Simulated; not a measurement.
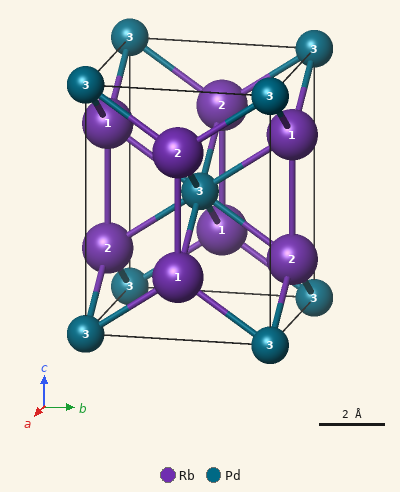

*The structure (ball-and-stick view of the cell 2 times as large as that of the calculation, set on its symmetry axes, seen slightly off an axis; atoms are numbered from 1 in the order of the input).*

## Single-point calculation, with input and output: Rb2Pd

- system: Rb2Pd (I4/mmm, 3 atoms in the cell)
- method: DFT PBEsol, scalar-relativistic, plane waves, PAW, no spin polarisation

The structure derives from a Materials Project entry. Figures and captions count atoms from 1; the log counts them from 0 in places.

### What the program printed
```
Engine: dft, aarch64-unknown-linux-gnu
Pseudopotentials: kind: paw
Pseudopotential: Rb, paw, valence charge 9, recommended cutoff 420 eV (normal), Rb.paw
Pseudopotential: Pd, paw, valence charge 18, recommended cutoff 420 eV (normal), Pd.paw
Functional definition: PBEsol
  exchange = pbesol_x
  correlation = pbesol_c
Crystal: 3 atoms, lattice volume = 136.770 Å³
Basis set: ecut = 420 eV, 2669 PW (Γ), exchange–correlation on 80×80×80 points (8 copies of the dense FFT grid, shifted against one another)
Bands: 22, of which v1, the nominal top of the filled ones, is band 18 counted from 1 (17 counted from 0)
Symmetry: 16 space group operations
Space group: I4/mmm (ITA 139), of the structure as read, at distance tolerance 5.2e-5 Å
k-points: 59 of 512
Non-local potential: Rb, projectors of the file, l = 0: 3, l = 1: 2, l = 2: 2
Non-local potential: Pd, projectors of the file, l = 0: 2, l = 1: 2, l = 2: 2, l = 3: 1
PAW form: soft (Blöchl's): semilocal exchange-correlation on the pseudo side does not see the compensation charge
PAW frozen core: Rb, regenerated for the run's functional, and the local potential with it (the file was generated under x = pbe(κ = 0.804, μ = 0.2195149727645171), c = pbe(β = 0.06672455060314922))
PAW frozen core: Pd, regenerated for the run's functional, and the local potential with it (the file was generated under x = pbe(κ = 0.804, μ = 0.2195149727645171), c = pbe(β = 0.06672455060314922))
PAW one-centre angular grid: Rb, 110 points (default); XC on 64 Gauss nodes
PAW one-centre angular grid: Pd, 590 points (default); XC on 64 Gauss nodes
Initial density: superposition of atomic densities (neutral atoms: chi_scale 0, normalization atom), corrected by the library's trained network
Initial wavefunctions: pseudopotential atomic-orbital guess
Functional: x = pbesol(κ = 0.804, μ = 0.12345679012345678), c = pbesol(β = 0.046)
SCF iter   1: F=—  HF=-13339.965383 eV  |F-HF|=—  |Δ(HF+E_count)|=         —  Δρ=1.98e-3  dr2=7.12e-3  ethr=1.77e-3  ⟨swp⟩=6.1  Hψ=6396  notcnv=0
preconditioner: auto → Resta (q_TF=auto, 2.184 Å⁻¹)  ε∞=4.2  [insulator: Δε(μ)=0.835 eV  Ē_g=8.706 eV  σ=0.050 eV  W_gap=1.00  n_scr=18 (ndim 8)  ℏωp=15.6 eV  f_vac=0.143  D(μ)=0.00/eV (n_scr^D=0)  ε∞_Penn≈4.2]
SCF iter   2: F=—  HF=-13339.965937 eV  |F-HF|=—  |Δ(HF+E_count)|=   5.53e-4  Δρ=1.08e-3  dr2=3.60e-3  ethr=1.98e-5  ⟨swp⟩=2.6  Hψ=2658  notcnv=0
SCF iter   3: F=—  HF=-13339.966776 eV  |F-HF|=—  |Δ(HF+E_count)|=   8.40e-4  Δρ=1.39e-3  dr2=3.35e-3  ethr=1.00e-5  ⟨swp⟩=2.0  Hψ=1652  notcnv=0
SCF iter   4: F=—  HF=-13339.966414 eV  |F-HF|=—  |Δ(HF+E_count)|=   3.63e-4  Δρ=3.00e-4  dr2=2.14e-4  ethr=9.30e-6  ⟨swp⟩=2.0  Hψ=1609  notcnv=0
SCF iter   5: F=—  HF=-13339.966588 eV  |F-HF|=—  |Δ(HF+E_count)|=   1.74e-4  Δρ=1.06e-4  dr2=3.09e-5  ethr=5.95e-7  ⟨swp⟩=2.2  Hψ=2082  notcnv=0
SCF iter   6: F=—  HF=-13339.966601 eV  |F-HF|=—  |Δ(HF+E_count)|=   1.31e-5  Δρ=2.20e-5  dr2=1.38e-6  ethr=8.58e-8  ⟨swp⟩=2.0  Hψ=1649  notcnv=0
SCF iter   7: F=-13339.966603 eV  HF=-13339.966603 eV  |F-HF|=2.86e-8  |Δ(HF+E_count)|=   2.03e-6  Δρ=4.84e-6  dr2=4.67e-8  ethr=2.78e-10  ⟨swp⟩=5.6  Hψ=6913  notcnv=0
SCF 1 converged in 7 iterations: F = -13339.966603 eV  dr2 = 4.67e-8
  greatest PAW one-centre occupation: 0.999 electrons in one spin orbital (limit 2), on the Pd atom at site 2 (counted from 0), in its partial waves of l = 0
SCF converged after 7 iterations
Free energy (F): -13339.966603 eV
Harris-Foulkes:  -13339.966603 eV  (|F-HF|=2.86e-8)
Internal energy: -13339.966603 eV  (E = F + TS)
E sigma→0 (E₀):  -13339.966603 eV
Fermi energy:    4.640314 eV
--- Per-component energies (eV) ---
  E_band       = -552.775954
  E_kinetic    = 903.593306
  E_local      = -4843.832674  (includes V_loc(G=0)·N_el)
  E_nonlocal   = 570.286243
  E_hartree    = 1854.433998
  E_xc         = -424.452976
  E_vxc        = -481.302915  (∫ρ·V_xc dr)
  E_paw        = -8825.778887  (= ΣΔE_a)
  E_vpaw       = -410.376449  (= ΣTr[D̂ρ^β])
  E_aug_tail   = 0.000198  (compensation charges beyond the density's cutoff)
  E_ewald      = -2574.765678
  E_core_change = 0.549866  (= ΣΔE_core)
  E_smearing   = -0.000000  (= −TS)
  E_closure    = 0.000000  (closes the sum)
  Σ components = -13339.966603   (vs F -13339.966603, Δ=0.00e0)
--- Forces (eV/Å), atoms counted from 1 ---
  atom   1  Rb     0.00000000    -0.00000000     0.00000000
  atom   2  Rb     0.00000000    -0.00000000     0.00000000
  atom   3  Pd     0.00000000     0.00000000     0.00000000
  max |Σ_I F_I| component: 1.11e-16 eV/Å
--- Stress (GPa, compression-positive) ---
       -0.935141       0.000000       0.000000
        0.000000      -0.935141       0.000000
        0.000000       0.000000      -0.310886
  P = ⅓ Tr σ = -0.7271 GPa (-7.271 kbar)
--- Band table (eV; the first three rows and the last of 59) ---
  k-point 0: bands = ["-77.8087", "-43.6073", "-43.6073", "-43.5978", "-23.1032", "-23.0385", "-7.4025", "-7.3018", "-7.3018", "-7.0738", "-7.0738", "-7.0356", "2.3505", "3.5385", "3.5797", "3.6674", "3.6794", "3.6794", "6.6600", "6.6600", "6.8010", "8.4169"]
  k-point 1: bands = ["-77.8087", "-43.6073", "-43.6073", "-43.5978", "-23.1006", "-23.0409", "-7.3906", "-7.2951", "-7.2941", "-7.0871", "-7.0837", "-7.0526", "2.4886", "3.5464", "3.5845", "3.6557", "3.6692", "3.6759", "6.4149", "6.7489", "6.8531", "8.4314"]
  k-point 2: bands = ["-77.8087", "-43.6073", "-43.6073", "-43.5978", "-23.0934", "-23.0478", "-7.3562", "-7.2760", "-7.2720", "-7.1238", "-7.1111", "-7.0971", "2.8669", "3.5655", "3.5953", "3.6281", "3.6554", "3.6675", "5.9049", "6.9844", "7.1038", "8.4938"]
  k-point 58: bands = ["-77.8087", "-43.6073", "-43.6073", "-43.5978", "-23.0734", "-23.0667", "-7.5098", "-7.3631", "-7.3631", "-7.0305", "-7.0305", "-6.9777", "3.4734", "3.5144", "3.6572", "3.6572", "3.6663", "4.2334", "5.1985", "6.7337", "7.6534", "7.6534"]
```

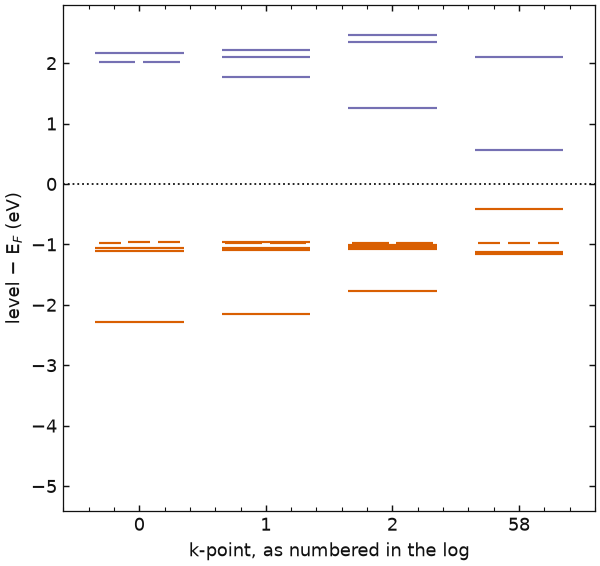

*Kohn–Sham levels near the Fermi level (dotted) at the few k-points that the log prints; levels within 0.02 eV of each other stand side by side.*

Among these points the highest filled and lowest empty levels are 0.97 eV apart; the gap on the full mesh, 0.81 eV, has an edge at a point that isn't printed.

This output came from the following input.

### Input file
```yaml
crystal:
  lattice:
    - [0.0, 4.1445058437, 3.9812123134]
    - [4.1445058437, 0.0, 3.9812123134]
    - [4.1445058437, 4.1445058437, 0.0]
  atoms:
    - { symbol: Rb, position: [0.25, 0.25, 0.25] }
    - { symbol: Rb, position: [0.75, 0.75, 0.75] }
    - { symbol: Pd, position: [0.0, 0.0, 0.0] }
basis:
  ecutwfc: 420
kpoints:
  mp_grid: { grid: [8, 8, 8] }
hamiltonian:
  xc: pbesol
  pseudopotentials: { kind: paw }
scf:
  occupations: { method: gaussian, width: 0.05 }
output:
  forces: true
  stress: true
  eigenvalues: true
```

Launch command:
```bash
dft run input.yaml --threads 1 --pin off --max-ram 2048MiB --backend cpu --events-out ev --progress --plain --runs-dir out
```

### Key numbers

- outcome: converged
- space group (tolerance 0.01 Å): I4/mmm (139)
- electrons treated: 36
- free energy: −13339.9666 eV
- Fermi energy: 4.640 eV
- gap on the k-point mesh: 0.81 eV
- pressure: −0.73 GPa
- largest force (length of the vector): under 0.001 eV/Å
- hardware: 1 thread of Arm Neoverse N1, 98 GiB of memory available, shared host
- wall time: 16 s
- peak memory: 0.44 GiB
